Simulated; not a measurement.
# AlIr (Pm-3m): phonons up a ladder of methods

Which level is worth its cost for the vibrations of AlIr (Pm-3m)?

Main program and level: unnamed code; DFT PBEsol, scalar-relativistic, plane waves, PAW, in the first sound run; inputs show where later runs differ.

## (1) Set-up

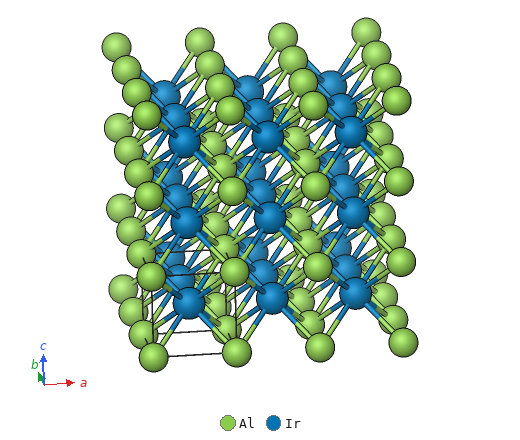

The starting structure, seen slightly off an axis (aluminium green, iridium blue). 3×3×3 cells are drawn. Some periodic images of atoms are drawn too.

## (2) Relaxation

Harmonic phonons are second derivatives at a point where the forces vanish, and they are wanted at zero stress, so atoms and cell are relaxed first.

File input.yaml:

```yaml
crystal:
  lattice:
    - [2.99455485, 0.0, 0.0]
    - [0.0, 2.99455485, 0.0]
    - [0.0, 0.0, 2.99455485]
  atoms:
    - { symbol: Al, position: [0.0, 0.0, 0.0] }
    - { symbol: Ir, position: [0.5, 0.5, 0.5] }
kpoints:
  mp_grid: { grid: [14, 14, 14] }
hamiltonian:
  xc: pbesol
scf:
  occupations: { method: gaussian, width: 0.1 }
output:
  forces: true
  stress: true
  eigenvalues: true
  write_density: true
  write_potential: true
  elf: true
  volumetric_format: npy
relax:
  adjacent_minimum: "off"
  f_tol: 0.005
  max_steps: 80
  cell: { stress_tol: 0.05 }
```

Launch:

```bash
$ dft run input.yaml --threads 4 --pin off --max-ram 7168MiB --backend cpu --events-out ev --progress --plain --runs-dir out
```

Numbers of over 12 decimals in the logs are rounded to 6 here.

The log of the run:

```text
Engine: dft, aarch64-unknown-linux-gnu
Pseudopotentials: kind: paw
Pseudopotential: Al, paw, valence charge 3, recommended cutoff 420 eV (normal), Al.paw
Pseudopotential: Ir, paw, valence charge 17, recommended cutoff 420 eV (normal), Ir.paw
Functional definition: PBEsol
  exchange = pbesol_x
  correlation = pbesol_c
Crystal: 2 atoms, lattice volume = 26.853 Å³
Basis set: ecut = 420 eV, 515 PW (Γ), exchange–correlation on 48×48×48 points (8 copies of the dense FFT grid, shifted against one another)
Bands: 14, of which v1, the nominal top of the filled ones, is band 10 counted from 1 (9 counted from 0)
Symmetry: 48 space group operations
Space group: Pm-3m (ITA 221), of the structure as read, at distance tolerance 3.0e-5 Å
k-points: 120 of 2744
Non-local potential: Al, projectors of the file, l = 0: 2, l = 1: 2, l = 2: 1
Non-local potential: Ir, projectors of the file, l = 0: 3, l = 1: 2, l = 2: 2, l = 3: 1
PAW form: soft (Blöchl's): semilocal exchange-correlation on the pseudo side does not see the compensation charge
PAW frozen core: Al, regenerated for the run's functional, and the local potential with it (the file was generated under x = pbe(κ = 0.804, μ = 0.219515), c = pbe(β = 0.066725))
PAW frozen core: Ir, regenerated for the run's functional, and the local potential with it (the file was generated under x = pbe(κ = 0.804, μ = 0.219515), c = pbe(β = 0.066725))
PAW one-centre angular grid: Al, 110 points (default); XC on 64 Gauss nodes
PAW one-centre angular grid: Ir, 590 points (default); XC on 64 Gauss nodes
Initial density: superposition of atomic densities (neutral atoms: chi_scale 0, normalization atom), corrected by the library's trained network
Initial wavefunctions: pseudopotential atomic-orbital guess
Functional: x = pbesol(κ = 0.804, μ = 0.123457), c = pbesol(β = 0.046)
SCF iter   1: F=—  HF=-12325.436360 eV  |F-HF|=—  |Δ(HF+E_count)|=         —  Δρ=3.06e-3  dr2=1.17e-3  ethr=1.77e-3  ⟨swp⟩=4.3  Hψ=7884  notcnv=0
preconditioner: auto → none  [metal: Δε(μ)=0.041 eV  Ē_g=9.658 eV  σ=0.100 eV  W_gap=0.23  n_scr=6 (ndim 8)  ℏωp=24.8 eV  f_vac=0.000  D(μ)=0.40/eV (n_scr^D=0)  sad-step TF]
SCF iter   2: F=—  HF=-12325.436564 eV  |F-HF|=—  |Δ(HF+E_count)|=   2.04e-4  Δρ=1.76e-3  dr2=4.13e-4  ethr=5.86e-6  ⟨swp⟩=2.1  Hψ=3222  notcnv=0
SCF iter   3: F=—  HF=-12325.436457 eV  |F-HF|=—  |Δ(HF+E_count)|=   1.07e-4  Δρ=1.32e-4  dr2=2.63e-6  ethr=2.06e-6  ⟨swp⟩=2.2  Hψ=2235  notcnv=0
SCF iter   4: F=—  HF=-12325.436440 eV  |F-HF|=—  |Δ(HF+E_count)|=   1.66e-5  Δρ=2.69e-5  dr2=1.37e-7  ethr=1.31e-8  ⟨swp⟩=2.0  Hψ=2832  notcnv=0
iter 5 did not close the SCF: its close was put off for the readings that it lacked (scf_convergence_deferred on its scf_iter line)
SCF iter   5: F=-12325.436440 eV  HF=-12325.436440 eV  |F-HF|=3.33e-9  |Δ(HF+E_count)|=   2.83e-8  Δρ=6.22e-6  dr2=5.25e-9  ethr=6.84e-10  ⟨swp⟩=2.6  Hψ=2614  notcnv=0
SCF iter   6: F=-12325.436440 eV  HF=-12325.436440 eV  |F-HF|=5.46e-11  |Δ(HF+E_count)|=   1.38e-9  Δρ=8.55e-7  dr2=8.21e-11  ethr=2.62e-11  ⟨swp⟩=4.4  Hψ=8370  notcnv=0
SCF 1 converged in 6 iterations: F = -12325.436440 eV  dr2 = 8.21e-11
  greatest PAW one-centre occupation: 1.000 electrons in one spin orbital (limit 2), on the Ir atom at site 1 (counted from 0), in its partial waves of l = 0
relax step   1: F+E_penalty+E_count = -12325.43644032 eV  Δ(F+E_penalty+E_count) = +0.000e0 eV  max|allowed force component| = 3.503e-28 eV/Å  Δτ_max = 0.0000 Å  P = -1.274 GPa  Ω = 26.853 Å³  (6 SCF iters, dr2 threshold 1.00e-7 eV, accepted)
Crystal: 2 atoms, lattice volume = 26.649 Å³
Basis set: ecut = 420 eV, 485 PW (Γ), exchange–correlation on 48×48×48 points (8 copies of the dense FFT grid, shifted against one another)
Initial density: handed on by an earlier stage of this run
Initial wavefunctions: those handed on with the density
iter 1 solved again at ethr=4.36e-7 eV; its pass at ethr=3.10e-3 eV (dr2=8.73e-5 eV) is discarded
SCF iter   1: F=—  HF=-12325.437000 eV  |F-HF|=—  |Δ(HF+E_count)|=         —  Δρ=5.72e-4  dr2=8.76e-5  ethr=4.36e-7  ⟨swp⟩=2.0  Hψ=9942  notcnv=0
preconditioner: auto → none  [metal: Δε(μ)=0.042 eV  Ē_g=9.723 eV  σ=0.100 eV  W_gap=0.23  n_scr=6 (ndim 8)  ℏωp=24.9 eV  f_vac=0.000  D(μ)=0.39/eV (n_scr^D=0)]
SCF iter   2: F=—  HF=-12325.436958 eV  |F-HF|=—  |Δ(HF+E_count)|=   4.23e-5  Δρ=2.01e-4  dr2=7.42e-6  ethr=4.36e-7  ⟨swp⟩=2.2  Hψ=2283  notcnv=0
iter 3 did not close the SCF: its close was put off for the readings that it lacked (scf_convergence_deferred on its scf_iter line)
SCF iter   3: F=-12325.436954 eV  HF=-12325.436954 eV  |F-HF|=1.56e-7  |Δ(HF+E_count)|=   4.11e-6  Δρ=3.04e-5  dr2=1.61e-7  ethr=3.71e-8  ⟨swp⟩=2.2  Hψ=2226  notcnv=0
iter 4 did not close the SCF: its close was put off for the readings that it lacked (scf_convergence_deferred on its scf_iter line)
SCF iter   4: F=-12325.436954 eV  HF=-12325.436954 eV  |F-HF|=2.00e-10  |Δ(HF+E_count)|=   8.66e-8  Δρ=2.81e-6  dr2=7.78e-10  ethr=8.05e-10  ⟨swp⟩=2.3  Hψ=2304  notcnv=0
iter 5 did not close the SCF: its close was put off for the readings that it lacked (scf_convergence_deferred on its scf_iter line)
SCF iter   5: F=-12325.436954 eV  HF=-12325.436954 eV  |F-HF|=1.82e-12  |Δ(HF+E_count)|=  1.62e-10  Δρ=1.85e-7  dr2=5.72e-12  ethr=3.89e-12  ⟨swp⟩=2.4  Hψ=2552  notcnv=0
SCF iter   6: F=-12325.436954 eV  HF=-12325.436954 eV  |F-HF|=0.00e0  |Δ(HF+E_count)|=  5.46e-12  Δρ=1.19e-8  dr2=2.06e-14  ethr=1.00e-12  ⟨swp⟩=3.3  Hψ=6320  notcnv=0
SCF 2 converged in 6 iterations: F = -12325.436954 eV  dr2 = 2.06e-14
relax step   2: F+E_penalty+E_count = -12325.43695390 eV  Δ(F+E_penalty+E_count) = -5.136e-4 eV  max|allowed force component| = 3.800e-29 eV/Å  Δτ_max = 0.0000 Å  P = +0.604 GPa  Ω = 26.649 Å³  energy of the carried Pulay correction = +7.788e-5 eV  (6 SCF iters, dr2 threshold 2.00e-7 eV, accepted)
Crystal: 2 atoms, lattice volume = 26.714 Å³
iter 1 solved again at ethr=4.25e-8 eV; its pass at ethr=3.10e-3 eV (dr2=8.50e-6 eV) is discarded
SCF iter   1: F=—  HF=-12325.437069 eV  |F-HF|=—  |Δ(HF+E_count)|=         —  Δρ=1.84e-4  dr2=9.02e-6  ethr=4.25e-8  ⟨swp⟩=2.0  Hψ=9806  notcnv=0
preconditioner: auto → none  [metal: Δε(μ)=0.042 eV  Ē_g=9.703 eV  σ=0.100 eV  W_gap=0.23  n_scr=6 (ndim 8)  ℏωp=24.9 eV  f_vac=0.000  D(μ)=0.39/eV (n_scr^D=0)]
SCF iter   2: F=—  HF=-12325.437051 eV  |F-HF|=—  |Δ(HF+E_count)|=   1.77e-5  Δρ=6.50e-5  dr2=7.78e-7  ethr=4.25e-8  ⟨swp⟩=2.3  Hψ=2280  notcnv=0
iter 3 did not close the SCF: its close was put off for the readings that it lacked (scf_convergence_deferred on its scf_iter line)
SCF iter   3: F=-12325.437051 eV  HF=-12325.437051 eV  |F-HF|=1.61e-8  |Δ(HF+E_count)|=   4.29e-7  Δρ=9.64e-6  dr2=1.66e-8  ethr=3.89e-9  ⟨swp⟩=2.2  Hψ=2234  notcnv=0
iter 4 did not close the SCF: its close was put off for the readings that it lacked (scf_convergence_deferred on its scf_iter line)
SCF iter   4: F=-12325.437051 eV  HF=-12325.437051 eV  |F-HF|=2.73e-11  |Δ(HF+E_count)|=   8.86e-9  Δρ=9.40e-7  dr2=9.76e-11  ethr=8.32e-11  ⟨swp⟩=2.2  Hψ=2270  notcnv=0
iter 5 did not close the SCF: its close was put off for the readings that it lacked (scf_convergence_deferred on its scf_iter line)
SCF iter   5: F=-12325.437051 eV  HF=-12325.437051 eV  |F-HF|=3.64e-12  |Δ(HF+E_count)|=  5.46e-12  Δρ=7.51e-8  dr2=1.06e-12  ethr=1.00e-12  ⟨swp⟩=1.7  Hψ=1999  notcnv=0
SCF iter   6: F=-12325.437051 eV  HF=-12325.437051 eV  |F-HF|=1.82e-12  |Δ(HF+E_count)|=  5.46e-12  Δρ=4.52e-9  dr2=2.32e-15  ethr=1.00e-12  ⟨swp⟩=3.0  Hψ=6224  notcnv=0
SCF 3 converged in 6 iterations: F = -12325.437051 eV  dr2 = 2.32e-15
relax step   3: F+E_penalty+E_count = -12325.43705077 eV  Δ(F+E_penalty+E_count) = -9.686e-5 eV  max|allowed force component| = 7.083e-30 eV/Å  Δτ_max = 0.0000 Å  P = -0.006 GPa  Ω = 26.714 Å³  energy of the carried Pulay correction = +5.290e-5 eV  (6 SCF iters, dr2 threshold 2.00e-7 eV, accepted)
Basis set: ecut = 420 eV, 485 PW (Γ), exchange–correlation on 40×40×40 points (8 copies of the dense FFT grid, shifted against one another)
Initial wavefunctions: pseudopotential atomic-orbital guess (no wavefunctions were taken with the density)
iter 1 solved again at ethr=3.70e-9 eV; its pass at ethr=3.10e-3 eV (dr2=7.40e-7 eV) is discarded
SCF iter   1: F=—  HF=-12325.437101 eV  |F-HF|=—  |Δ(HF+E_count)|=         —  Δρ=1.05e-5  dr2=4.86e-9  ethr=3.70e-9  ⟨swp⟩=3.2  Hψ=13169  notcnv=0
preconditioner: auto → none  [metal: Δε(μ)=0.042 eV  Ē_g=9.702 eV  σ=0.100 eV  W_gap=0.23  n_scr=6 (ndim 8)  ℏωp=24.9 eV  f_vac=0.000  D(μ)=0.39/eV (n_scr^D=0)]
SCF iter   2: F=—  HF=-12325.436998 eV  |F-HF|=—  |Δ(HF+E_count)|=   1.03e-4  Δρ=5.09e-6  dr2=1.18e-9  ethr=2.43e-11  ⟨swp⟩=2.7  Hψ=2769  notcnv=0
SCF iter   3: F=—  HF=-12325.436998 eV  |F-HF|=—  |Δ(HF+E_count)|=  7.09e-11  Δρ=1.17e-6  dr2=5.63e-11  ethr=5.89e-12  ⟨swp⟩=3.0  Hψ=2881  notcnv=0
iter 4 did not close the SCF: its close was put off for the readings that it lacked (scf_convergence_deferred on its scf_iter line)
SCF iter   4: F=-12325.436998 eV  HF=-12325.436998 eV  |F-HF|=7.28e-12  |Δ(HF+E_count)|=  3.46e-11  Δρ=1.54e-7  dr2=1.52e-12  ethr=1.00e-12  ⟨swp⟩=1.0  Hψ=1680  notcnv=0
iter 5 did not close the SCF: its close was put off for the readings that it lacked (scf_convergence_deferred on its scf_iter line)
SCF iter   5: F=-12325.436998 eV  HF=-12325.436998 eV  |F-HF|=0.00e0  |Δ(HF+E_count)|=  5.46e-12  Δρ=4.80e-8  dr2=2.91e-13  ethr=1.00e-12  ⟨swp⟩=1.0  Hψ=1680  notcnv=0
iter 6 did not close the SCF: its close was put off for the readings that it lacked (scf_convergence_deferred on its scf_iter line)
SCF iter   6: F=-12325.436998 eV  HF=-12325.436998 eV  |F-HF|=1.82e-12  |Δ(HF+E_count)|=  1.82e-12  Δρ=4.35e-9  dr2=3.45e-15  ethr=1.00e-12  ⟨swp⟩=1.0  Hψ=1680  notcnv=0
iter 7 did not close the SCF: its close was put off for the readings that it lacked (scf_convergence_deferred on its scf_iter line)
SCF iter   7: F=-12325.436998 eV  HF=-12325.436998 eV  |F-HF|=0.00e0  |Δ(HF+E_count)|=  1.82e-12  Δρ=1.49e-9  dr2=5.52e-16  ethr=1.00e-12  ⟨swp⟩=1.0  Hψ=1680  notcnv=0
SCF iter   8: F=-12325.436998 eV  HF=-12325.436998 eV  |F-HF|=7.28e-12  |Δ(HF+E_count)|=  1.82e-12  Δρ=4.45e-10  dr2=4.22e-17  ethr=1.00e-12  ⟨swp⟩=1.3  Hψ=3973  notcnv=0
SCF 4 converged in 8 iterations: F = -12325.436998 eV  dr2 = 4.22e-17
relax step   4: F+E_penalty+E_count = -12325.43699762 eV  Δ(F+E_penalty+E_count) = +5.315e-5 eV  max|allowed force component| = 4.766e-30 eV/Å  Δτ_max = 0.0000 Å  P = -0.006 GPa  Ω = 26.714 Å³  stress off target by 5.92e-3 GPa  SCF on the basis re-selected at this cell (its energy is not comparable with the rows above)  (8 SCF iters)
basis re-selected at this cell: Δ(F+E_penalty+E_count) = +5.315e-5 eV, ΔP = -0.000 GPa vs the last step (what re-selecting the basis moved, of the pressure what is left beyond the Pulay correction that the steps carried, after the strain that the cell walked since its last selection, with what the two solves' SCF thresholds leave and, on support functions, any second-order correction that the steps lacked; it is no measure of the basis error at this ecutwfc). The dense FFT grid was sized anew with the basis: this SCF ran on 20×20×20 points, the steps before it on 24×24×24, so part of this shift can come from that change (see relax.cell in the input reference). [rest of the remark cut]
SCF converged after 8 iterations
Free energy (F): -12325.436998 eV
Harris-Foulkes:  -12325.436998 eV  (|F-HF|=7.28e-12)
Internal energy: -12325.435030 eV  (E = F + TS)
E sigma→0 (E₀):  -12325.436014 eV
Entropy (-TS):   -0.001968 eV (-0.984 meV/atom)
Fermi energy:    19.008056 eV
--- Per-component energies (eV) ---
  E_band       = -161.307822
  E_kinetic    = 652.696636
  E_local      = -1627.955914  (includes V_loc(G=0)·N_el)
  E_nonlocal   = 85.770846
  E_hartree    = 649.643635
  E_xc         = -308.451038
  E_vxc        = -332.187887  (∫ρ·V_xc dr)
  E_paw        = -9544.022319  (= ΣΔE_a)
  E_vpaw       = -238.918831  (= ΣTr[D̂ρ^β])
  E_aug_tail   = 0.000058  (compensation charges beyond the density's cutoff)
  E_ewald      = -2233.401357
  E_core_change = 0.284424  (= ΣΔE_core)
  E_smearing   = -0.001968  (= −TS)
  E_closure    = -0.000000  (closes the sum)
  Σ components = -12325.436998   (vs F -12325.436998, Δ=0.00e0)
--- Forces (eV/Å), atoms counted from 1 ---
  atom   1  Al    -0.00000000    -0.00000000    -0.00000000
  atom   2  Ir     0.00000000    -0.00000000    -0.00000000
  max |Σ_I F_I| component: 9.40e-30 eV/Å
--- Stress (GPa, compression-positive) ---
       -0.005921      -0.000000      -0.000000
       -0.000000      -0.005921      -0.000000
       -0.000000      -0.000000      -0.005921
  P = ⅓ Tr σ = -0.0059 GPa (-0.059 kbar)
--- Band table (eV; the first three rows and the last of 120) ---
  k-point 0: bands = [... 6 lower, 13.0562, 17.1606, 17.1606, 17.1606, 23.1907, 23.1907, 23.1907, 28.8177]
  k-point 1: bands = [... 6 lower, 13.0990, 17.0229, 17.0229, 17.1742, 22.6779, 23.4036, 23.4036, 28.5343]
  k-point 2: bands = [... 6 lower, 13.1999, 16.6746, 16.6746, 17.2127, 21.5875, 23.9766, 23.9766, 27.8239]
  k-point 119: bands = [... 6 lower, 12.1483, 18.8182, 18.8182, 19.9849, 20.9385, 20.9385, 20.9385, 25.5118]
--- Relaxed structure (3 steps of the walk, 3 accepted, 1 SCFs on fresh bases) ---
  F+E_penalty+E_count = -12325.43699762 eV   max|allowed force component| = 4.766e-30 eV/Å   (the final SCF, on the basis selected at the relaxed cell)
  cell:  # Å, volume = 26.7142 Å³
    - [2.989379, 0, 0]
    - [0, 2.989379, 0]
    - [0, 0, 2.989379]
  atoms:
    - { symbol: Al, position: [0, 0, 0] }
    - { symbol: Ir, position: [0.5, 0.5, 0.5] }
```

Wall time 2.8 s (4 threads of Arm Neoverse V2, shared host); peak memory 0.35 GiB.

Relaxation path:

| step | energy less that of the first step (eV) | largest force component (eV/Å) | pressure (GPa) | volume (Å³) |
| --- | --- | --- | --- | --- |
| 1 | 0.0000 | 0.0000 | -1.27 | 26.85 |
| 2 | -0.0005 | 0.0000 | 0.60 | 26.65 |
| 3 | -0.0006 | 0.0000 | -0.01 | 26.71 |
| 4* | -0.0006 | 0.0000 | -0.01 | 26.71 |

Relaxation steps marked * repeat the geometry before them on a plane-wave basis chosen anew for their cell, so energy and pressure can jump there.

Forces are held to the 48 operations that the run works with; a distortion that breaks them can't arise in this run.

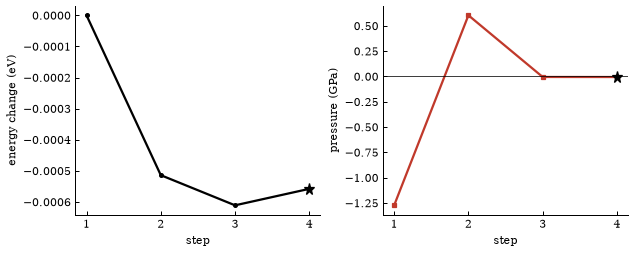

Energy and pressure along the relaxation. Stars mark steps on a basis chosen anew.

```
conventional cell, symmetrised  before  after  change
                         a (Å)   2.995  2.989  -0.2 %
                         b (Å)   2.995  2.989  -0.2 %
                         c (Å)   2.995  2.989  -0.2 %
              volume (Å³/atom)   13.43  13.36  -0.5 %
```

The relaxed structure:

```xyz
2
Lattice="2.9894 0.0000 0.0000 0.0000 2.9894 0.0000 0.0000 0.0000 2.9894" Properties=species:S:1:pos:R:3 pbc="T T T"
Al    0.0000    0.0000    0.0000
Ir    1.4947    1.4947    1.4947
```

Numbers from this step:

- pressure: -0.005921 GPa
- volume per atom: 13.36 Å³
- gap on the k-mesh: 0 eV

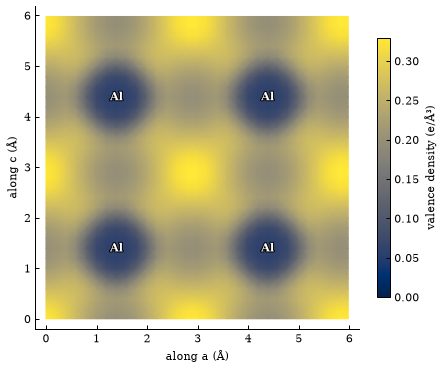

Valence density in the ac plane at fractional y = 0.000, with atoms of Al within 0.2 Å of it. It is the smooth field of the valence electrons, not physical close to the nuclei. The map starts off the cell's origin, so that atoms lie inside it.

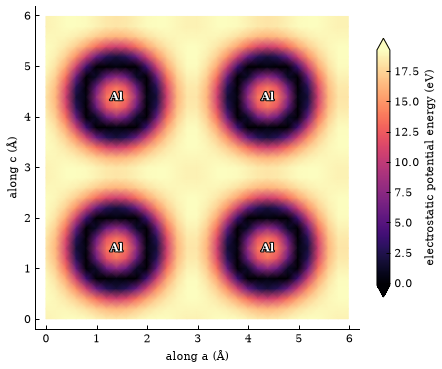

Electrostatic potential energy in the ac plane at fractional y = 0.000, with atoms of Al within 0.2 Å of it. With pseudopotentials it is smooth inside the atoms' cores, unlike the true potential. The map starts off the cell's origin, so that atoms lie inside it.

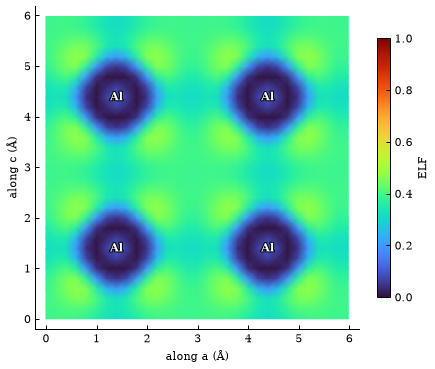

ELF in the ac plane at fractional y = 0.000, with atoms of Al within 0.2 Å of it. It is the smooth field of the valence electrons, not physical close to the nuclei. The map starts off the cell's origin, so that atoms lie inside it.

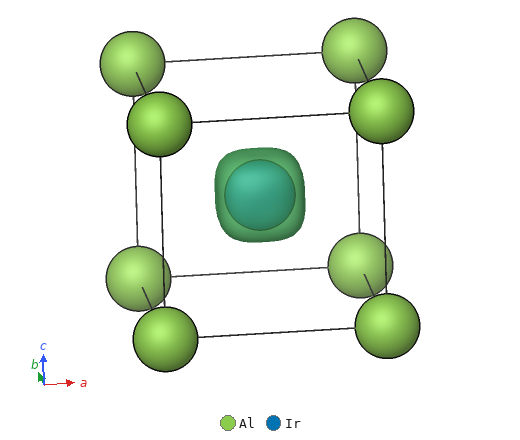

Surface of ELF = 0.62.

In this step the volume went from 13.43 to 13.36 Å³/atom.

## (3) Tight relaxation

Phonons need a cell at rest on their own settings, so the relaxation is repeated with tight tolerances on forces and stress on the k mesh and occupations of the first response run.

File input.yaml:

```yaml
crystal:
  lattice:
    - [2.9893788916, 0.0, 0.0]
    - [0.0, 2.9893788916, 0.0]
    - [0.0, 0.0, 2.9893788916]
  atoms:
    - { symbol: Al, position: [0.0, 0.0, 0.0] }
    - { symbol: Ir, position: [0.5, 0.5, 0.5] }
kpoints:
  mp_grid: { grid: [16, 16, 16] }
hamiltonian:
  xc: pbesol
scf:
  occupations: { method: methfessel_paxton, width: 0.2 }
output:
  forces: true
  stress: true
  eigenvalues: true
relax:
  adjacent_minimum: "off"
  f_tol: 0.001
  max_steps: 60
  cell: { stress_tol: 0.01 }
```

The log of the run:

```text
[...]
Crystal: 2 atoms, lattice volume = 26.714 Å³
Basis set: ecut = 420 eV, 485 PW (Γ), exchange–correlation on 40×40×40 points (8 copies of the dense FFT grid, shifted against one another)
Bands: 14, of which v1, the nominal top of the filled ones, is band 10 counted from 1 (9 counted from 0)
Symmetry: 48 space group operations
[...]
k-points: 165 of 4096
[...]
k-point 164: bands = [... 6 lower, 12.1545, 18.8249, 18.8249, 20.0018, 20.9509, 20.9509, 20.9509, 25.5284]
--- Relaxed structure (3 steps of the walk, 3 accepted, 1 SCFs on fresh bases) ---
[...]
cell:  # Å, volume = 26.6988 Å³
    - [2.988804, 0, 0]
    - [0, 2.988804, 0]
    - [0, 0, 2.988804]
  atoms:
    - { symbol: Al, position: [0, 0, 0] }
    - { symbol: Ir, position: [0.5, 0.5, 0.5] }
[key lines of the parts left out:]
SCF converged after 4 iterations
Free energy (F): -12325.434689 eV
Fermi energy:    19.016897 eV
P = ⅓ Tr σ = 0.0003 GPa (0.003 kbar)
```

The job ended after 2.9 s (4 threads; peak memory 0.36 GiB; 9.9 s of CPU time).

Little changed from the start: no atom moved by 0.005 Å and no cell edge by 0.1 %.

Numbers from this step:

- pressure: 3.34e-4 GPa
- volume per atom: 13.35 Å³

The forces vanish by symmetry and the pressure is 0.000 GPa, within the tolerances set. The cell now holds 13.35 Å³/atom.

(Part 1 of 3 ends here.)

[Logs are printed without paths, hosts, clocks, repeated set-up lines and the standing remarks that a program may print on its own settings, such as how far it seeks lower states.]

[Hosts, paths, dates, database ids (printed as entryN), source tags and the programs' standing remarks are cut or masked in the printed files.]
